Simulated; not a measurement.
# Run report: C12H10N2Ti, single-point calculation

- system: C12H10N2Ti (TiCp2(CN)2)
- method: RKS PBE0-DH/6-31G

Some settings of this run were made unusual or wrong on purpose. The geometry comes from this level: PBE-D4/def2-SVP.

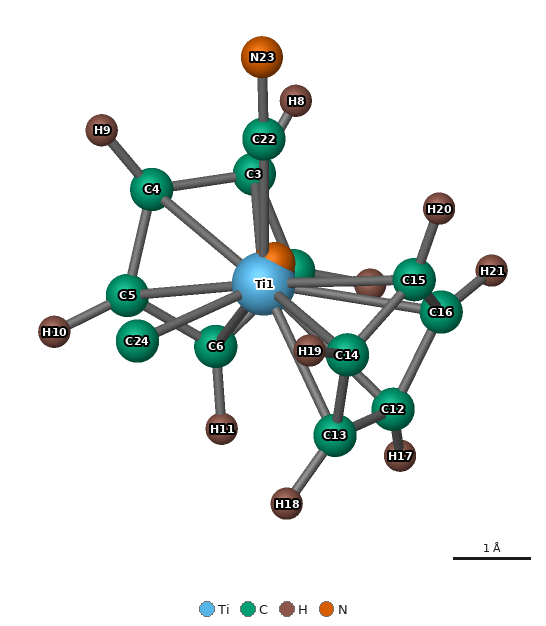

The structure as given in the input (ball-and-stick view, seen at a tilt; atoms are numbered from 1 in the order of the input). Sticks mark near contacts.

### Input file
```yaml
crystal:
  periodic: [false, false, false]
  atoms:
    - {symbol: Ti, position_ang: [0.305501, 0.034358, -0.000036]}
    - {symbol: C, position_ang: [-1.529523, 0.281117, 1.460977]}
    - {symbol: C, position_ang: [-0.523980, 1.174164, 1.917024]}
    - {symbol: C, position_ang: [0.599226, 0.397395, 2.337523]}
    - {symbol: C, position_ang: [0.281040, -0.976430, 2.152704]}
    - {symbol: C, position_ang: [-1.026066, -1.052772, 1.585848]}
    - {symbol: H, position_ang: [-2.517834, 0.564234, 1.080469]}
    - {symbol: H, position_ang: [-0.576719, 2.269426, 1.914370]}
    - {symbol: H, position_ang: [1.552796, 0.795832, 2.702681]}
    - {symbol: H, position_ang: [0.933032, -1.824624, 2.385513]}
    - {symbol: H, position_ang: [-1.557389, -1.975109, 1.321927]}
    - {symbol: C, position_ang: [-1.412809, -0.647868, -1.460668]}
    - {symbol: C, position_ang: [-0.218792, -1.256241, -1.930520]}
    - {symbol: C, position_ang: [0.672675, -0.219075, -2.342970]}
    - {symbol: C, position_ang: [0.021875, 1.029772, -2.142377]}
    - {symbol: C, position_ang: [-1.259739, 0.771221, -1.572810]}
    - {symbol: H, position_ang: [-2.297245, -1.173206, -1.081733]}
    - {symbol: H, position_ang: [0.003286, -2.329872, -1.941834]}
    - {symbol: H, position_ang: [1.694983, -0.361981, -2.711834]}
    - {symbol: H, position_ang: [0.441155, 2.016277, -2.365663]}
    - {symbol: H, position_ang: [-2.004348, 1.528509, -1.299732]}
    - {symbol: C, position_ang: [1.530393, 1.735193, -0.001538]}
    - {symbol: N, position_ang: [2.231574, 2.685335, 0.023004]}
    - {symbol: C, position_ang: [1.879403, -1.349532, -0.001016]}
    - {symbol: N, position_ang: [0.305501, 0.334358, -0.000036]}
basis:
  gaussian: {orbitals: 6-31G, point_charges: [{charge: -1.00, position_ang: [6.474, 0.305, 0.509]}]}
hamiltonian: {xc: {name: PBE0-DH}}
scf: {omitted_lower_state_checks: [starts]}
```

Run on 2 CPU threads and a GPU, shared host.

Run as:
```bash
dft run in.yaml --threads 2 --pin off --events-out ev --progress --plain --max-ram 32768MiB --backend cuda --devices 0, --max-vram 18GiB
```

### What the program printed
```
Functional definition: PBE0-DH
  name "PBE0-DH"
  cite "Brémond & Adamo, J. Chem. Phys. 135, 024106 (2011) doi:10.1063/1.3604569"
  cite "Perdew, Burke & Ernzerhof, Phys. Rev. Lett. 77, 3865 (1996) doi:10.1103/PhysRevLett.77.3865"
  parameter a = 1/2
  parameter c = 1/8
  exchange = (1 - a)*pbe_x + a*exact_x
  correlation = (1 - c)*pbe_c + c*(mp2_os + mp2_ss)
these checks for a lower state are left out or cut short: starts
2515 factors; integrals over basis functions are off by at most 1.8e-4 eV
mean field evaluation 1: about -36976.5580 eV, gradient 2.2e2 eV
mean field evaluation 2: about -36979.0688 eV, gradient 2.2e2 eV
mean field evaluation 4: about -37049.1417 eV, gradient 1.3e2 eV
mean field evaluation 8: about -37051.9191 eV, gradient 1.2e2 eV
mean field evaluation 16: about -37098.3533 eV, gradient 1.4e0 eV
mean field -37098.84282247 eV, -1363.3573272270 hartree, gradient 2.2e-6 eV, S^2 0.000000; 0 other end points of the search recorded, 0 dependent functions left out; unrestricted orbitals would lower it
19 core orbitals not correlated: weight in the atoms' cores, before any rotation towards them, 0.989 or more for the frozen orbitals, at most 0.006 for the correlated occupied ones
reference -37098.84287158 eV, -1363.3573290315 hartree; 40, 40 occupied and 116, 116 virtual orbitals, 2515 factors
second order -55.44781456 eV of doubles, -0.00000000 eV of singles
Total energy: -37105.77384840 eV, -1363.6120377317 hartree
Checks for a lower state left out: starts
```

### Outcome

| quantity | value |
| --- | --- |
| outcome | converged |
| total energy | −37105.7738 eV |
| mean-field energy | −37098.8429 eV |
| SCF solution under orbital rotations | stable within restricted orbitals |
| wall time | 19 s (CPU time 11 s; the host was busy) |
| peak memory | 1.1 GiB |

### What went wrong

A setting was made wrong on purpose: two atoms are placed far too close. The run converged all the same; its numbers are those of the faulty input and shouldn't be used.

Hardware used: one NVIDIA H100 GPU, with 2 threads of AMD EPYC 7R13. The machine and GPU were shared with other jobs. The program was a development build.
